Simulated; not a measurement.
# NaWO3, mode at Γ of 35.6i cm⁻¹, pattern of space group no. 140: energy from the parent against largest atomic shift, fitted and tested on a withheld row

The database entry behind the starting cell is an old determination (1949), so it need not match the best structure at ambient conditions.

System: NaWO3, mode at Γ of 35.6i cm⁻¹, pattern of space group no. 140, 2 Na, 2 W and 6 O in the cell. Cell as run: a = 5.481, b = 5.481, c = 5.481 Å, angles 90.0, 60.0, 60.0°, 10 atoms. From the study “NaWO3 (Pm-3m): a soft mode frozen in”.

Method: DFT PBEsol, scalar-relativistic, plane waves, PAW; PAW set soft_1. Settings shared by all rows: cutoff 420 eV, Methfessel-Paxton occupations, smearing width 0.2 eV. How so shallow a well moves with the k mesh was not tested. Each path keeps the symmetry of its pattern, so a lower phase may lie along a pattern not tried. Spin-orbit coupling is left out, which can matter for the heavy elements here. A phonon run warned that its eigensolver left some bands unconverged in a pass.

Results; the value marked ? is withheld:

| largest atomic shift (Å) | energy from the parent (meV/atom) |
| --- | --- |
| 0 | 0.000 |
| 0.04 | -0.021 |
| 0.08 | ? |
| 0.14 | 0.096 |
| 0.22 | 1.614 |
| 0.32 | 8.636 |

Choose a law, fit it, and give the withheld energy from the parent (largest atomic shift = 0.08 Å).

**Law.** Measured from the parent, where it is zero, the energy is expanded in even powers of the amplitude, as for a mode whose two signs are alike. In symbols, E = c2 u² + c4 u⁴ + c6 u⁶, with energy from the parent in meV/atom.

**Fit.** Least squares on 4 rows gives c2 = -14.9569, c4 = 1023.43 and c6 = -525.085.

| largest atomic shift (Å) | computed | fit | computed − fit |
| --- | --- | --- | --- |
| 0.04 | -0.021 | -0.0213 | 0.0003 |
| 0.14 | 0.096 | 0.0961 | -0.0001 |
| 0.22 | 1.614 | 1.6140 | 0.0000 |
| 0.32 | 8.636 | 8.6360 | 0.0000 |

The quadratic term is negative, so the parent is unstable along this mode; the fit's minimum lies at u = 0.0857 Å, 0.0549 meV/atom down.

**Prediction.** At largest atomic shift = 0.08 Å the law predicts -0.0539 meV/atom. The computed value is -0.054 meV/atom, within one unit of its last digit of the prediction. The row lies between fitted rows, so this is an interpolation.

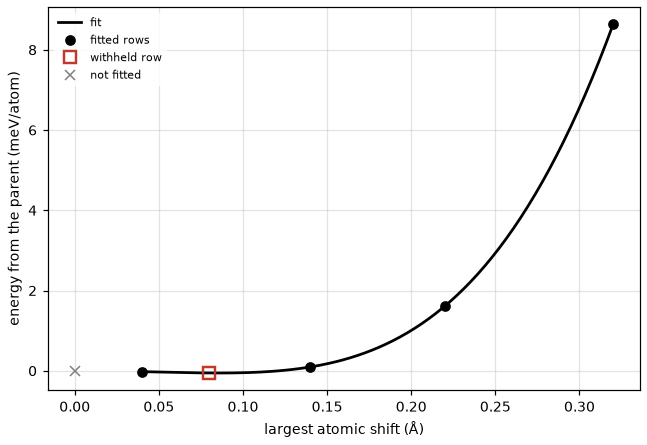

The rows, the fitted law and the withheld row.

Measured cost of this study's runs, whether or not they are used above (NaWO3, cutoff 420 eV), all on 4 threads of Intel Xeon 6975P-C (Granite Rapids), shared host:

| run | level | atoms | k-mesh | q-mesh | runs | wall time |
| --- | --- | --- | --- | --- | --- | --- |
| SCF | PBEsol, spin-polarised | 5 | 8×8×8 | – | 1 | 1.6 s |
| SCF | PBEsol, spin-polarised | 10 | 8×8×8 | – | 1 | 4.7 s |
| SCF | PBEsol, spin-polarised | 10 | 8×8×4 | – | 1 | 9.9 s |
| SCF | PBEsol, spin-polarised | 10 | 6×6×6 | – | 1 | 1.6 s |
| cell relaxation | PBEsol | 10 | 10×10×10 | – | 1 | 11 s |
| cell relaxation | PBEsol | 10 | 12×12×12 | – | 1 | 7.2 s |
| DFPT phonons | PBEsol | 10 | 12×12×12 | – | 1 | 3.9 min |
| DFPT phonons | PBEsol | 10 | 12×12×12 | 2×2×2 | 3 | 20 to 21 min each |
| SCF | PBEsol | 10 | 12×12×12 | – | 8 | 3.5 to 8.6 s each |

[Hosts, paths, dates, database ids (printed as entryN), source tags and the programs' standing remarks are cut or masked in the printed files.]
